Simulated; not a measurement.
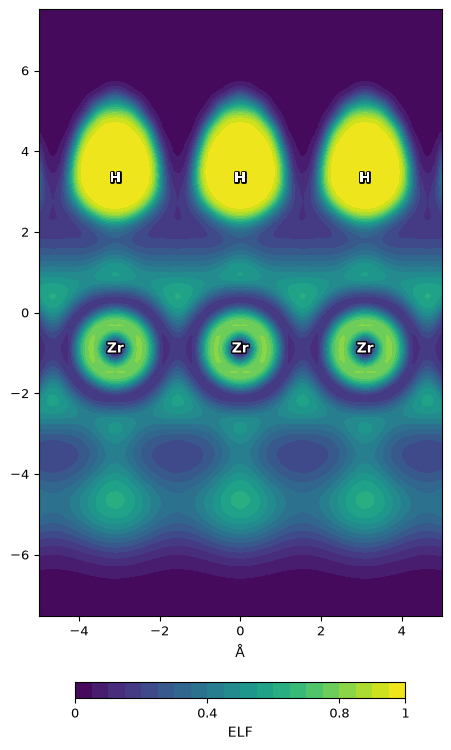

Zr3H (slab). Electron localisation function on the (100) plane of the calculation cell, a cut from vacuum to vacuum.

Not relaxed (largest force 2.0 eV/Å); computed without spin polarisation.

The calculation used DFT PBE, scalar-relativistic, plane waves, PAW.

In a PAW calculation such maps are meaningful between the atoms, not at the nuclei.

> Interpret the plot.

The plane passes through Zr and H nuclei. Zr–Zr (3.10 Å): the ELF is about 0.15 at the midpoint: no shared electron pair shows on this line. The features right at Zr lie inside the PAW spheres, where the map follows smoothed inner orbitals and isn't to be read closely.

Cost: the PBE single point behind this (4 atoms in its input) took 10 s of wall time on one thread of Arm Neoverse V2, with a peak memory of 0.4 GiB. The host was shared with other jobs. The program was a development build.
